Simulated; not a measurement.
# AlGaN₂: a line through an energy map

One line of a two-coordinate grid on AlGaN₂ (P3m1, No. 156; 4 atoms in the cell): normal strain along z is varied, at engineering shear strain xy = 0.0 %.

Method: DFT PBE, scalar-relativistic, plane waves, PAW.

## Step 1: Starting point

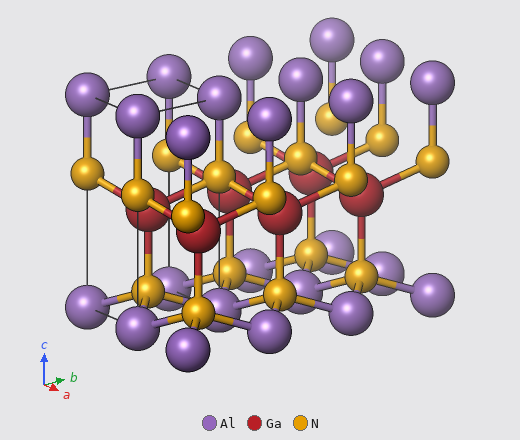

The starting structure, seen slightly off an axis (aluminium purple, gallium red, nitrogen amber). 2×3×1 cells are drawn. Atoms on the faces are drawn again on the opposite ones.

As a file:

```cif
data_structure
_symmetry_space_group_name_H-M 'P 1'
_symmetry_Int_Tables_number 1
_cell_length_a 3.1721
_cell_length_b 3.1721
_cell_length_c 5.1428
_cell_angle_alpha 90.000
_cell_angle_beta 90.000
_cell_angle_gamma 120.000
_cell_volume 44.82
loop_
_atom_site_label
_atom_site_type_symbol
_atom_site_fract_x
_atom_site_fract_y
_atom_site_fract_z
_atom_site_occupancy
Al1 Al 0.00000 0.00000 0.99927 1
Ga1 Ga 0.66667 0.33333 0.49724 1
N1 N 0.66667 0.33333 0.11170 1
N2 N 0.00000 0.00000 0.62818 1
```

It goes back to a database entry, which need not be the stable form.

This cell was relaxed beforehand with the same method: volume 11.20 Å³/atom, gap on the mesh 2.69 eV.

## Step 2: What is varied

The energy is mapped over two homogeneous strains (x along [1 0 0], y along [1 2 0], z along [0 0 1] of the conventional cell).

The axes are (1) engineering shear strain xy: 7 values from −8.0 %; (2) normal strain along z: 7 values from −11.0 %.

Nothing else is relaxed (fractional coordinates fixed). Energies count from the relaxed crystal. Points are written as (first, second).

## Step 3: Point (0.0 %, −11.0 %)

File input.yaml:

```yaml
crystal:
  lattice:
    - [3.1721314644, 0.0, 0.0]
    - [-1.5860657322, 2.7471464323, 0.0]
    - [0.0, 0.0, 4.5770508039]
  atoms:
    - { symbol: Al, position: [0.0, 0.0, 0.9992699355] }
    - { symbol: Ga, position: [0.6666666667, 0.3333333333, 0.4972431078] }
    - { symbol: "N", position: [0.6666666667, 0.3333333333, 0.1117038913] }
    - { symbol: "N", position: [0.0, 0.0, 0.6281830753] }
basis:
  ecutwfc: 520.0
kpoints:
  mp_grid: { grid: [12, 12, 6] }
hamiltonian:
  xc: pbe
scf:
  occupations: { method: gaussian, width: 0.05 }
output:
  forces: true
  stress: true
  eigenvalues: true
  write_density: true
  write_potential: true
  elf: true
  volumetric_format: npy
```

Command:

```console
dft run input.yaml --threads 1 --pin off --max-ram 2048MiB --backend cpu --events-out ev --progress --plain --runs-dir out
```

The program printed, cut to the lines that bear on the results:

```text
Warning: RAYON_NUM_THREADS=1 ignored (pool sized by the plan → 1); use --threads N
[...]
Pseudopotentials: kind: paw
Pseudopotential: Al, paw, valence charge 3, recommended cutoff 420 eV (normal), Al.paw
Pseudopotential: Ga, paw, valence charge 13, recommended cutoff 420 eV (normal), Ga.paw
Pseudopotential: N, paw, valence charge 5, recommended cutoff 420 eV (normal), N.paw
Functional definition: PBE
[...]
Crystal: 4 atoms, lattice volume = 39.886 Å³
Basis set: ecut = 520 eV, 1079 PW (Γ), exchange–correlation on 48×48×72 points (8 copies of the dense FFT grid, shifted against one another)
Bands: 17, of which v1, the nominal top of the filled ones, is band 13 counted from 1 (12 counted from 0)
Symmetry: 6 space group operations
Space group: P3m1 (ITA 156), of the structure as read, at distance tolerance 3.4e-5 Å
k-points: 100 of 864 (time reversal used)
[...]
SCF iter   1: F=—  HF=-5091.158232 eV  |F-HF|=—  |Δ(HF+E_count)|=         —  Δρ=2.58e-3  dr2=2.74e-3  ethr=1.77e-3  ⟨swp⟩=5.2  Hψ=8689  notcnv=0
[...]
SCF iter   6: F=-5091.157584 eV  HF=-5091.157584 eV  |F-HF|=2.54e-9  |Δ(HF+E_count)|=   1.36e-7  Δρ=4.18e-6  dr2=4.98e-9  ethr=3.85e-10  ⟨swp⟩=8.3  Hψ=11367  notcnv=0
[...]
SCF converged after 6 iterations
Free energy (F): -5091.157584 eV
[...]
E sigma→0 (E₀):  -5091.157584 eV
Fermi energy:    11.580179 eV
[...]
--- Forces (eV/Å), atoms counted from 1 ---
  atom   1  Al     0.00000000     0.00000000     3.07420087
  atom   2  Ga     0.00000000    -0.00000000     2.78068111
  atom   3  N     -0.00000000     0.00000000    -2.75639283
  atom   4  N      0.00000000    -0.00000000    -3.09842967
[...]
--- Stress (GPa, compression-positive) ---
        9.553474       0.000000       0.000000
        0.000000       9.553474      -0.000000
       -0.000000      -0.000000      75.277728
  P = ⅓ Tr σ = 31.4616 GPa (314.616 kbar)
--- Band table (eV; the first three rows and the last of 100) ---
  k-point 0: bands = ["-6.6175", "-4.9411", "-3.4096", "-3.4096", "-3.1397", "-3.1397", "-1.8822", "3.0205", "8.0760", "8.0760", "9.6206", "9.6206", "9.8788", "13.2815", "14.9697", "19.9336", "19.9336"]
[...]
```

It took 11 s on 1 thread of Arm Neoverse V1, shared host; peak memory 0.37 GiB.

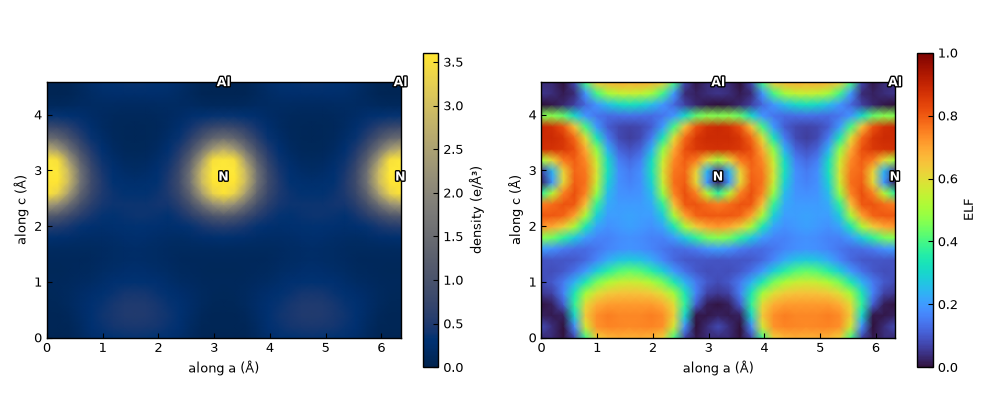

Density (left) and ELF (right) in the ac plane at y = 0.000 (fractional), which holds Al and N. Only atoms in the plane are labelled. Both are smooth PAW fields of the valence electrons: close to the nuclei they are not physical.

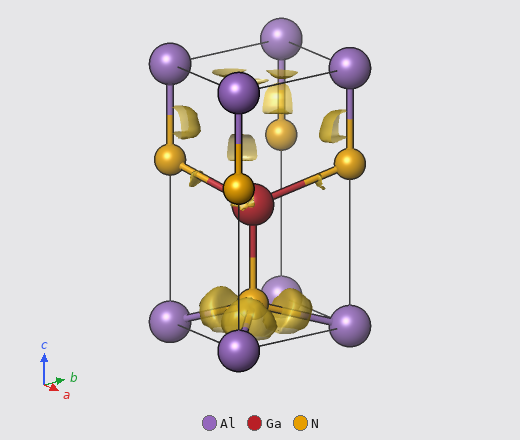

Surface of ELF = 0.83, a little under the main maxima, drawn in one cell.

Maxima of ELF outside the ion cores: 0.89 on the Al–N line, 0.8 Å from Al; 0.89 on the N–Al line, 0.8 Å from N; 0.83 in the shell around N, 0.7 Å from N.

That is 247 meV/atom from the zero.

## Step 4: Point (0.0 %, −7.3 %)

input.yaml: that of step 3 with these lines changed.

```diff
@@ -4,3 +4,3 @@
     - [-1.5860657322, 2.7471464323, 0.0]
-    - [0.0, 0.0, 4.5770508039]
+    - [0.0, 0.0, 4.7657898652]
   atoms:
@@ -22,5 +22 @@
   eigenvalues: true
-  write_density: true
-  write_potential: true
-  elf: true
-  volumetric_format: npy
```

Command:

```console
dft run input.yaml --threads 1 --pin off --max-ram 2048MiB --backend cpu --events-out ev --progress --plain --runs-dir out
```

The program printed, cut to the lines that bear on the results:

```text
Warning: RAYON_NUM_THREADS=1 ignored (pool sized by the plan → 1); use --threads N
[...]
[... 5 set-up lines as earlier in the session ...]
[...]
Crystal: 4 atoms, lattice volume = 41.531 Å³
Basis set: ecut = 520 eV, 1103 PW (Γ), exchange–correlation on 48×48×72 points (8 copies of the dense FFT grid, shifted against one another)
Bands: 17, of which v1, the nominal top of the filled ones, is band 13 counted from 1 (12 counted from 0)
[... 1 set-up line as earlier in the session ...]
Space group: P3m1 (ITA 156), of the structure as read, at distance tolerance 3.5e-5 Å
k-points: 100 of 864 (time reversal used)
[...]
SCF iter   6: F=-5091.754152 eV  HF=-5091.754152 eV  |F-HF|=8.79e-10  |Δ(HF+E_count)|=   3.41e-8  Δρ=5.57e-6  dr2=7.01e-9  ethr=3.85e-10  ⟨swp⟩=5.0  Hψ=7976  notcnv=0
[...]
SCF converged after 6 iterations
Free energy (F): -5091.754152 eV
[...]
E sigma→0 (E₀):  -5091.754152 eV
Fermi energy:    10.862807 eV
[...]
--- Forces (eV/Å), atoms counted from 1 ---
  atom   1  Al     0.00000000     0.00000000     1.52756731
  atom   2  Ga     0.00000000    -0.00000000     1.35315788
  atom   3  N     -0.00000000     0.00000000    -1.33528230
  atom   4  N      0.00000000    -0.00000000    -1.54540895
[...]
--- Stress (GPa, compression-positive) ---
        5.544614       0.000000       0.000000
        0.000000       5.544614      -0.000000
        0.000000      -0.000000      42.532163
  P = ⅓ Tr σ = 17.8738 GPa (178.738 kbar)
--- Band table (eV; the first three rows and the last of 100) ---
  k-point 0: bands = ["-6.8319", "-5.3336", "-3.9562", "-3.9562", "-3.6881", "-3.6881", "-2.6214", "2.5438", "7.7500", "7.7500", "9.1107", "9.1107", "9.2546", "12.4711", "14.4643", "19.4545", "19.4545"]
[...]
```

It took 9 s on 1 thread of Arm Neoverse V1, shared host; peak memory 0.39 GiB.

Energy on the map's scale: 98 meV/atom.

## Step 5: Point (0.0 %, −3.7 %)

input.yaml: that of step 4 with these lines changed.

```diff
@@ -4,3 +4,3 @@
     - [-1.5860657322, 2.7471464323, 0.0]
-    - [0.0, 0.0, 4.7657898652]
+    - [0.0, 0.0, 4.9540146511]
   atoms:
```

Command:

```console
dft run input.yaml --threads 1 --pin off --max-ram 2048MiB --backend cpu --events-out ev --progress --plain --runs-dir out
```

The program printed, cut to the lines that bear on the results:

```text
[...]
SCF converged after 6 iterations
Free energy (F): -5092.058668 eV
[...]
E sigma→0 (E₀):  -5092.058668 eV
Fermi energy:    10.170353 eV
[...]
--- Forces (eV/Å), atoms counted from 1 ---
  atom   1  Al    -0.00000000     0.00000000     0.55592238
  atom   2  Ga     0.00000000    -0.00000000     0.47952871
  atom   3  N      0.00000000     0.00000000    -0.46935205
  atom   4  N      0.00000000     0.00000000    -0.56609263
[...]
--- Stress (GPa, compression-positive) ---
        2.435644      -0.000000       0.000000
        0.000000       2.435644      -0.000000
        0.000000      -0.000000      18.153853
  P = ⅓ Tr σ = 7.6750 GPa (76.750 kbar)
--- Band table (eV; the first three rows and the last of 100) ---
  k-point 0: bands = ["-7.0458", "-5.7130", "-4.4776", "-4.4776", "-4.2169", "-4.2169", "-3.3016", "2.1283", "7.4361", "7.4361", "8.6421", "8.6421", "8.6592", "11.6815", "14.0063", "18.7079", "19.0149"]
[...]
```

Run time: 9.1 s. Hardware: 1 thread of Arm Neoverse V1, shared host; peak memory 0.39 GiB.

On the map this point reads 22 meV/atom.

## Step 6: Point (0.0 %, 3.7 %)

input.yaml: that of step 5 with these lines changed.

```diff
@@ -4,3 +4,3 @@
     - [-1.5860657322, 2.7471464323, 0.0]
-    - [0.0, 0.0, 4.9540146511]
+    - [0.0, 0.0, 5.3314927735]
   atoms:
```

Command:

```console
dft run input.yaml --threads 1 --pin off --max-ram 2048MiB --backend cpu --events-out ev --progress --plain --runs-dir out
```

The program printed, cut to the lines that bear on the results:

```text
[...]
SCF converged after 6 iterations
Free energy (F): -5092.075376 eV
[...]
E sigma→0 (E₀):  -5092.075376 eV
Fermi energy:    8.963324 eV
[...]
--- Forces (eV/Å), atoms counted from 1 ---
  atom   1  Al     0.00000000     0.00000000    -0.24281158
  atom   2  Ga     0.00000000    -0.00000000    -0.18903766
  atom   3  N      0.00000000    -0.00000000     0.17573293
  atom   4  N      0.00000000     0.00000000     0.25611317
[...]
--- Stress (GPa, compression-positive) ---
       -1.914176       0.000000       0.000000
        0.000000      -1.914176      -0.000000
        0.000000      -0.000000     -13.318326
  P = ⅓ Tr σ = -5.7156 GPa (-57.156 kbar)
--- Band table (eV; the first three rows and the last of 100) ---
  k-point 0: bands = ["-7.4774", "-6.4297", "-5.4534", "-5.4534", "-5.2168", "-5.2168", "-4.5166", "1.4338", "6.8425", "6.8425", "7.5445", "7.8085", "7.8085", "10.1174", "13.1705", "16.8202", "18.2243"]
[...]
```

Run time: 9.5 s. Hardware: 1 thread of Arm Neoverse V1, shared host; peak memory 0.4 GiB.

Energy on the map's scale: 18 meV/atom.

## Step 7: The run at (0.0 %, 7.3 %)

input.yaml: that of step 6 with these lines changed.

```diff
@@ -4,3 +4,3 @@
     - [-1.5860657322, 2.7471464323, 0.0]
-    - [0.0, 0.0, 5.3314927735]
+    - [0.0, 0.0, 5.5197175594]
   atoms:
```

Command:

```console
dft run input.yaml --threads 1 --pin off --max-ram 2048MiB --backend cpu --events-out ev --progress --plain --runs-dir out
```

The program printed, cut to the lines that bear on the results:

```text
Warning: RAYON_NUM_THREADS=1 ignored (pool sized by the plan → 1); use --threads N
[...]
[... 5 set-up lines as earlier in the session ...]
[...]
Crystal: 4 atoms, lattice volume = 48.101 Å³
Basis set: ecut = 520 eV, 1299 PW (Γ), exchange–correlation on 48×48×90 points (8 copies of the dense FFT grid, shifted against one another)
Bands: 17, of which v1, the nominal top of the filled ones, is band 13 counted from 1 (12 counted from 0)
[... 1 set-up line as earlier in the session ...]
Space group: P3m1 (ITA 156), of the structure as read, at distance tolerance 3.6e-5 Å
k-points: 100 of 864 (time reversal used)
[...]
SCF iter   6: F=-5091.886931 eV  HF=-5091.886931 eV  |F-HF|=4.02e-9  |Δ(HF+E_count)|=   1.63e-7  Δρ=4.12e-6  dr2=6.46e-9  ethr=3.85e-10  ⟨swp⟩=5.0  Hψ=7714  notcnv=0
[...]
SCF converged after 6 iterations
Free energy (F): -5091.886931 eV
[...]
E sigma→0 (E₀):  -5091.886931 eV
Fermi energy:    8.390778 eV
[...]
--- Forces (eV/Å), atoms counted from 1 ---
  atom   1  Al     0.00000000     0.00000000    -0.26450315
  atom   2  Ga     0.00000000    -0.00000000    -0.17707924
  atom   3  N      0.00000000    -0.00000000     0.14742345
  atom   4  N      0.00000000     0.00000000     0.29416898
[...]
--- Stress (GPa, compression-positive) ---
       -3.406860       0.000000      -0.000000
        0.000000      -3.406860       0.000000
       -0.000000       0.000000     -22.966766
  P = ⅓ Tr σ = -9.9268 GPa (-99.268 kbar)
--- Band table (eV; the first three rows and the last of 100) ---
  k-point 0: bands = ["-7.6949", "-6.7616", "-5.9064", "-5.9064", "-5.6840", "-5.6840", "-5.0579", "1.1393", "6.5651", "6.5651", "7.0273", "7.4386", "7.4386", "9.3420", "12.7754", "15.9568", "17.4805"]
[...]
```

Wall time 10 s (1 thread of Arm Neoverse V1, shared host); peak memory 0.4 GiB.

That is 65 meV/atom from the zero.

## Step 8: Grid point (0.0 %, 11.0 %)

input.yaml: that of step 7 with these lines changed.

```diff
@@ -4,3 +4,3 @@
     - [-1.5860657322, 2.7471464323, 0.0]
-    - [0.0, 0.0, 5.5197175594]
+    - [0.0, 0.0, 5.7084566207]
   atoms:
```

Command:

```console
dft run input.yaml --threads 1 --pin off --max-ram 2048MiB --backend cpu --events-out ev --progress --plain --runs-dir out
```

The program printed, cut to the lines that bear on the results:

```text
[...]
SCF converged after 6 iterations
Free energy (F): -5091.613766 eV
[...]
E sigma→0 (E₀):  -5091.613766 eV
Fermi energy:    7.835042 eV
[...]
--- Forces (eV/Å), atoms counted from 1 ---
  atom   1  Al     0.00000000     0.00000000    -0.12601606
  atom   2  Ga    -0.00000000    -0.00000000    -0.02297262
  atom   3  N      0.00000000    -0.00000000    -0.02597197
  atom   4  N      0.00000000     0.00000000     0.17502671
[...]
--- Stress (GPa, compression-positive) ---
       -4.573888       0.000000       0.000000
        0.000000      -4.573888      -0.000000
        0.000000      -0.000000     -29.845451
  P = ⅓ Tr σ = -12.9977 GPa (-129.977 kbar)
--- Band table (eV; the first three rows and the last of 100) ---
  k-point 0: bands = ["-7.9149", "-7.0760", "-6.3391", "-6.3391", "-6.1315", "-6.1315", "-5.5629", "0.8696", "6.2997", "6.2997", "6.5321", "7.0939", "7.0939", "8.5750", "12.3838", "15.1460", "16.5409"]
[...]
```

It took 10 s on 1 thread of Arm Neoverse V1, shared host; peak memory 0.41 GiB.

On the map this point reads 133 meV/atom.

## Step 9: The line in numbers

```
normal strain along z (%)  step  energy (meV/atom)  slope (meV/atom per %)  pressure (GPa)  band gap on the k-mesh (eV)  largest force on an atom (eV/Å)
                    −11.0     3                247                     −53            31.5                         3.40                             3.10
                     −7.3     4                 98                     −30            17.9                         3.22                             1.54
                     −3.7     5                 22                     −13             7.7                         3.02                             0.57
                      0.0     –                  0                       0             0.0                         2.69                             0.00
                      3.7     6                 18                       9            −5.7                         2.31                             0.26
                      7.3     7                 65                      16            −9.9                         1.90                             0.29
                     11.0     8                133                      21           −13.0                         1.48                             0.17
```

Energies count from the relaxed crystal. Rows without a step come from runs not printed here or follow by symmetry. Slopes come from the forces and the stress, not from differences of energies.

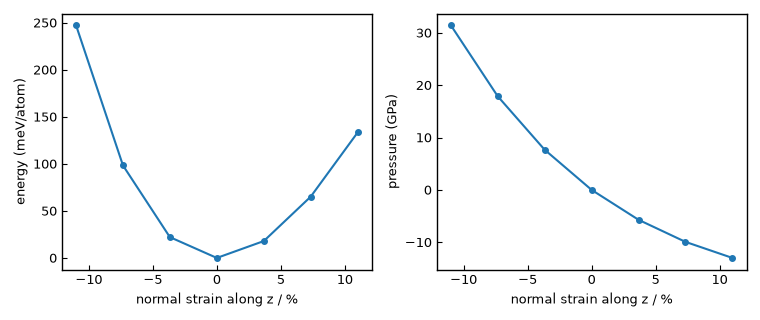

Energy and pressure along the line.

In words: Along the line the energy is lowest at 0.0 %, 0 meV/atom from the zero. A fit to energies and slopes at the lowest point and its two neighbours puts the minimum at 0.00 %, with a curvature of about 3 meV/atom per %². Divided by the reference volume, that is a stiffness of about 420 GPa for this pattern of strain, with the ions clamped. The well is lopsided: two grid steps out, the energy rises by 98 meV/atom towards smaller values and 65 meV/atom towards larger ones. The highest point, at −11.0 %, lies 247 meV/atom above the lowest. This is one cut through a surface in two coordinates; it holds the map's lowest point.
